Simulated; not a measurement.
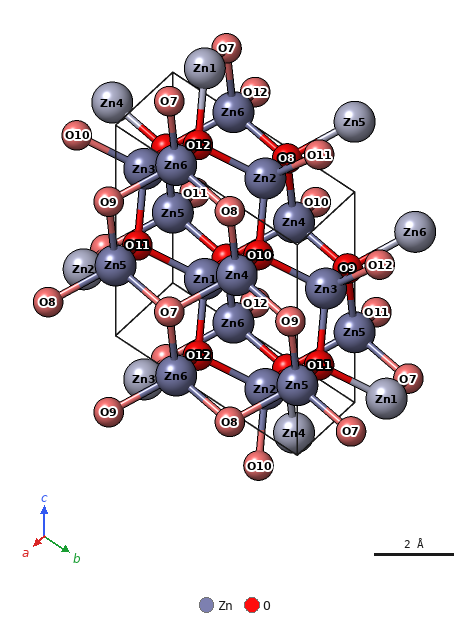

Fig. 1: The structure as given in the input (ball-and-stick view of the cell of the calculation, seen slightly off an axis; neighbours outside the cell are drawn fainter; atoms are numbered from 1 in the order of the input). An atom can appear more than once, as a periodic image.

## Run report: ZnO, single-point calculation

- system: ZnO (P6₃mc, 12 atoms in the cell)
- method: DFT r2SCAN, scalar-relativistic, plane waves, PAW, no spin polarisation

The structure derives from a Materials Project entry. It belongs to a series of runs on one base structure; here: band edges sought over the zone. Figures and captions count atoms from 1; the log counts them from 0 in places.

### The program's output
```
Engine: dft, x86_64-unknown-linux-gnu
Pseudopotentials: kind: paw
Pseudopotential: Zn, paw, valence charge 12, recommended cutoff 500 eV (meta_gga), Zn.paw
Pseudopotential: O, paw, valence charge 6, recommended cutoff 500 eV (meta_gga), O.paw
Functional definition: r2SCAN
  parameter k0 = 0.174
  parameter k1 = 0.065
  parameter a1 = 4.9479
  exchange = r2scan_x(k0 = k0, k1 = k1, a1 = a1)
  correlation = r2scan_c
Crystal: 12 atoms, lattice volume = 141.708 Å³
Basis set: ecut = 500 eV, 3565 PW (Γ), exchange–correlation on 160×180×180 points (64 copies of the dense FFT grid, shifted against one another)
Bands: 66, of which v1, the nominal top of the filled ones, is band 54 counted from 1 (53 counted from 0)
Symmetry: 36 space group operations
Space group: P63mc (ITA 186), of the structure as read, at distance tolerance 5.2e-5 Å
k-points: 28 of 216 (time reversal used)
Non-local potential: Zn, projectors of the file, l = 0: 2, l = 1: 2, l = 2: 3, l = 3: 1
Non-local potential: O, projectors of the file, l = 0: 2, l = 1: 2, l = 2: 1
PAW form: soft (Blöchl's): semilocal exchange-correlation on the pseudo side does not see the compensation charge
PAW frozen core: Zn, regenerated for the run's functional (the file was generated under x = pbe(κ = 0.804, μ = 0.2195149727645171), c = pbe(β = 0.06672455060314922))
PAW frozen core: O, regenerated for the run's functional (the file was generated under x = pbe(κ = 0.804, μ = 0.2195149727645171), c = pbe(β = 0.06672455060314922))
PAW one-centre angular grid: Zn, 590 points (default); XC on 261 of its mesh's 2673 points in the sphere
PAW one-centre angular grid: O, 302 points (default); XC on 160 Gauss nodes
Initial density: read from a saved state, or passed on in memory by an earlier SCF of this step, an earlier step, the calling program or the single point that the run made first
Initial wavefunctions: pseudopotential atomic-orbital guess
Functional: x = r2scan, c = r2scan; τ floored in thin density (d = 2e-4 eV/Å³)
iter 1 solved again at ethr=9.67e-8 eV; its pass at ethr=3.10e-3 eV (dr2=1.04e-4 eV) is discarded
SCF iter   1: F=—  HF=-23369.558766 eV  |F-HF|=—  |Δ(HF+E_count)|=         —  Δρ=3.76e-7  dr2=2.74e-10  dr2_τ=9.14e-12  ethr=9.67e-8  ⟨swp⟩=3.1  Hψ=11936  notcnv=0
eigensolver tolerance schedule: the retry pair's looser diagonalisation over-reported the residual by 380797.43 of it (diagonalisation noise at an unbounded share of the residual, at the tolerance the schedule requests for it); recorded, not acted on — ethr = c·dr2/N_el stays at c = 1.0e-1
preconditioner: auto → Resta (q_TF=auto, 2.608 Å⁻¹)  ε∞=6.8  [insulator: Δε(μ)=1.238 eV  Ē_g=13.467 eV  σ=0.020 eV  W_gap=1.00  n_scr=46 (ndim 8)  ℏωp=32.4 eV  f_vac=0.037  D(μ)=0.00/eV (n_scr^D=0)  ε∞_Penn≈6.8]
SCF iter   2: F=—  HF=-23369.558801 eV  |F-HF|=—  |Δ(HF+E_count)|=   3.47e-5  Δρ=3.18e-7  dr2=1.33e-10  dr2_τ=1.21e-11  ethr=1.00e-12  ⟨swp⟩=6.5  Hψ=7209  notcnv=0
SCF iter   3: F=-23369.558801 eV  HF=-23369.558801 eV  |F-HF|=1.46e-11  |Δ(HF+E_count)|=  3.64e-12  Δρ=2.06e-7  dr2=7.86e-11  dr2_τ=1.66e-12  ethr=1.00e-12  ⟨swp⟩=1.4  Hψ=3909  notcnv=0
SCF 1 converged in 3 iterations: F = -23369.558801 eV  dr2 = 7.86e-11
  greatest PAW one-centre occupation: 0.987 electrons in one spin orbital (limit 2), on the Zn atom at site 5 (counted from 0), in its partial waves of l = 2
NSCF: frozen V_eff on 28 k-points
NSCF: frozen V_eff on 28 k-points
NSCF: frozen V_eff on 28 k-points
NSCF: frozen V_eff on 4 k-points
NSCF: frozen V_eff on 3 k-points
NSCF: frozen V_eff on 3 k-points
NSCF: frozen V_eff on 3 k-points
NSCF: frozen V_eff on 3 k-points
NSCF: frozen V_eff on 3 k-points
NSCF: frozen V_eff on 3 k-points
SCF converged after 3 iterations
Free energy (F): -23369.558801 eV
Harris-Foulkes:  -23369.558801 eV  (|F-HF|=1.46e-11)
Internal energy: -23369.558801 eV  (E = F + TS)
E sigma→0 (E₀):  -23369.558801 eV
Fermi energy:    7.588341 eV
--- Per-component energies (eV) ---
  E_band       = 149.004140
  E_kinetic    = 1838.452229
  E_local      = -12017.570275  (includes V_loc(G=0)·N_el)
  E_nonlocal   = 4027.799033
  E_hartree    = 4959.454128
  E_xc         = -1178.290726
  E_vxc        = -947.299472  (∫ρ·V_xc dr)
  E_paw        = -12087.204345  (= ΣΔE_a)
  E_vpaw       = -2728.732172  (= ΣTr[D̂ρ^β])
  E_aug_tail   = 0.005587  (compensation charges beyond the density's cutoff)
  E_vtau       = 57.441526  (kinetic-family band-sum trace: ∫τ·v_τ [+ j·A + Jᵃ·Aᵃ] dr)
  E_ewald      = -8910.917074
  E_core_change = -1.287358  (= ΣΔE_core)
  E_smearing   = -0.000000  (= −TS)
  E_closure    = -0.000000  (closes the sum)
  Σ components = -23369.558801   (vs F -23369.558801, Δ=0.00e0)
--- Forces (eV/Å), atoms counted from 1 ---
  atom   1  Zn    -0.00000000    -0.00000000    -0.00358421
  atom   2  Zn    -0.00000000    -0.00000000    -0.00358421
  atom   3  Zn     0.00000000     0.00000000    -0.00358421
  atom   4  Zn    -0.00000000     0.00000000    -0.00358421
  atom   5  Zn     0.00000000     0.00000000    -0.00358421
  atom   6  Zn     0.00000000    -0.00000000    -0.00358421
  atom   7  O      0.00000000     0.00000000     0.00369822
  atom   8  O      0.00000000    -0.00000000     0.00369822
  atom   9  O     -0.00000000    -0.00000000     0.00369822
  atom  10  O      0.00000000     0.00000000     0.00369822
  atom  11  O     -0.00000000     0.00000000     0.00369822
  atom  12  O      0.00000000     0.00000000     0.00369822
  max |Σ_I F_I| component: 6.84e-4 eV/Å
--- Stress (GPa, compression-positive) ---
       -0.002984      -0.000000       0.000000
       -0.000000      -0.002984       0.000000
       -0.000000       0.000000       0.019528
  P = ⅓ Tr σ = 0.0045 GPa (0.045 kbar)
--- Band table (eV; the first three rows and the last of 28) ---
  k-point 0: bands = ["-12.1577", "-11.4587", "-11.3339", "-11.3339", "-11.3339", "-11.3339", "1.0859", "1.0859", "1.1147", "1.1147", "1.1677", "1.2369", "1.3223", "1.3223", "1.4920", "1.4920", "1.4920", "1.4920", "1.8484", "1.8484", "2.1816", "2.1816", "2.1816", "2.1816", "2.3091", "2.3091", "2.3814", "2.3814", "2.4427", "2.4427", "2.4606", "2.4606", "2.4606", "2.4606", "2.5893", "2.5893", "2.8633", "3.1540", "3.1540", "3.3958", "3.3958", "3.3958", "3.3958", "5.0098", "5.0098", "5.0098", "5.0098", "5.2040", "5.2040", "6.1533", "6.1533", "6.8744", "6.9695", "6.9695", "8.2070", "12.8596", "15.1082", "15.1082", "15.4332", "15.4332", "15.4332", "15.4332", "15.6645", "15.6645", "15.7994", "18.5495"]
  k-point 1: bands = ["-12.1081", "-11.4366", "-11.4314", "-11.4072", "-11.2905", "-11.2824", "1.0578", "1.0636", "1.0843", "1.1388", "1.2014", "1.2848", "1.3395", "1.3480", "1.3663", "1.3865", "1.5700", "1.5969", "1.6008", "1.6101", "1.9852", "1.9994", "2.0649", "2.1858", "2.2775", "2.3609", "2.3645", "2.3647", "2.3777", "2.4351", "2.5937", "2.6206", "2.6301", "2.6478", "2.6515", "2.7054", "2.8515", "3.1260", "3.2614", "3.4374", "3.4449", "3.5138", "3.7699", "4.4801", "4.6421", "5.2514", "5.4311", "5.4699", "5.5356", "5.8343", "6.0032", "6.4559", "6.8118", "6.8964", "8.8559", "13.2536", "14.1744", "14.5558", "15.1121", "15.1285", "15.2353", "15.7885", "15.9099", "16.1258", "16.2238", "18.4310"]
  k-point 2: bands = ["-11.9717", "-11.5883", "-11.4694", "-11.3801", "-11.2791", "-11.2761", "0.9580", "0.9721", "1.0723", "1.0987", "1.1603", "1.2595", "1.2691", "1.3141", "1.3731", "1.4343", "1.4971", "1.5384", "1.5645", "1.7174", "1.8671", "1.8743", "1.9884", "1.9948", "2.2572", "2.3141", "2.3755", "2.4037", "2.4154", "2.5040", "2.6026", "2.6380", "2.6588", "2.6968", "2.7448", "2.8320", "2.8768", "3.0554", "3.2145", "3.4390", "3.9831", "4.0036", "4.0945", "4.4684", "4.5177", "5.1213", "5.4090", "5.5442", "5.8505", "5.8693", "5.9136", "5.9301", "6.6255", "6.6658", "9.9877", "12.7151", "13.7517", "14.1889", "14.6702", "15.0901", "15.1982", "15.7629", "16.3280", "16.3348", "16.3801", "18.2258"]
  k-point 27: bands = ["-11.4917", "-11.4917", "-11.4917", "-11.4917", "-11.4917", "-11.4917", "0.7520", "0.7520", "0.7520", "0.7520", "0.7520", "0.7520", "1.5192", "1.5192", "1.5192", "1.5192", "1.5192", "1.5192", "1.5245", "1.5245", "1.5245", "1.5245", "1.5245", "1.5245", "2.5315", "2.5315", "2.5315", "2.5315", "2.5315", "2.5315", "2.5466", "2.5466", "2.5466", "2.5466", "2.5466", "2.5466", "3.8860", "3.8860", "3.8860", "3.8860", "3.8860", "3.8860", "5.5380", "5.5380", "5.5380", "5.5380", "5.5380", "5.5380", "5.7238", "5.7238", "5.7238", "5.7238", "5.7238", "5.7238", "12.7897", "12.7897", "12.7897", "12.7897", "12.7897", "12.7897", "16.6406", "16.6406", "16.6406", "16.6406", "16.6406", "16.6406"]
```

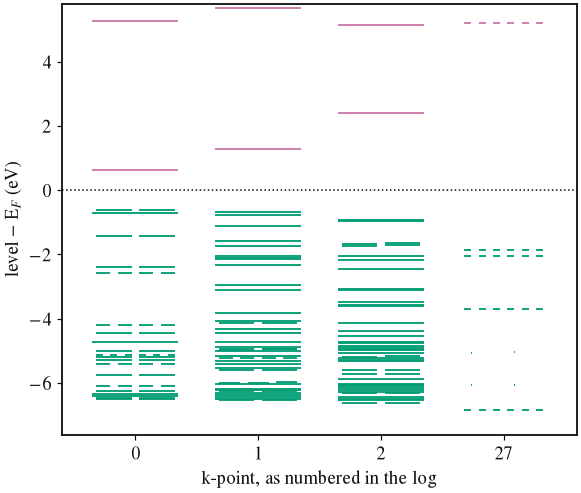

Fig. 2: Kohn–Sham levels near the Fermi level (dotted) at the few k-points that the log prints; levels within 0.02 eV of each other stand side by side. Among these points the highest filled and lowest empty levels are 1.24 eV apart, which is the gap on the mesh.

This output came from the following input.

### The input
```yaml
crystal:
  lattice:
    - [0.0, 0.0, -5.212311533]
    - [-4.8523038204, -2.8014789168, 0.0]
    - [0.0, 5.6029578337, 0.0]
  atoms:
    - { symbol: Zn, position: [0.4995705526, 0.3333333333, 0.3333333333] }
    - { symbol: Zn, position: [0.4995705526, 0.6666666667, 0.0] }
    - { symbol: Zn, position: [0.4995705526, 0.0, 0.6666666667] }
    - { symbol: Zn, position: [0.9995705526, 0.6666666667, 0.6666666667] }
    - { symbol: Zn, position: [0.9995705526, 0.0, 0.3333333333] }
    - { symbol: Zn, position: [0.9995705526, 0.3333333333, 0.0] }
    - { symbol: O, position: [0.1201194474, 0.3333333333, 0.3333333333] }
    - { symbol: O, position: [0.1201194474, 0.6666666667, 0.0] }
    - { symbol: O, position: [0.1201194474, 0.0, 0.6666666667] }
    - { symbol: O, position: [0.6201194474, 0.6666666667, 0.6666666667] }
    - { symbol: O, position: [0.6201194474, 0.0, 0.3333333333] }
    - { symbol: O, position: [0.6201194474, 0.3333333333, 0.0] }
basis:
  ecutwfc: 500
kpoints:
  mp_grid: { grid: [6, 6, 6] }
  band_path: { path: [VBM, CBM], npoints: 2 }
hamiltonian:
  xc: r2scan
scf:
  occupations: { method: gaussian, width: 0.02 }
output:
  forces: true
  stress: true
  eigenvalues: true
checkpoint:
  read: start.run
  write: ck
  compress: false
  write_wavefunctions: false
  write_every: 100000
```

Launch command:
```bash
dft run input.yaml --threads 2 --pin off --max-ram 5120MiB --backend cpu --events-out ev --progress --plain --runs-dir out
```

### Key numbers

| quantity | value |
| --- | --- |
| outcome | converged |
| space group (tolerance 0.01 Å) | P6₃mc (186) |
| electrons treated | 108 |
| free energy | −23369.5588 eV |
| Fermi energy | 7.588 eV |
| gap on the k-point mesh | 1.24 eV |
| gap on the band path | 1.24 eV |
| pressure | 0.00 GPa |
| largest force (length of the vector) | 0.004 eV/Å |
| hardware | 2 threads of Intel Xeon @ 2.50GHz (Skylake/Cascade Lake), 189 GiB of memory available, shared host |
| wall time | 84 s (CPU time 2.7 min) |
| peak memory | 0.79 GiB |
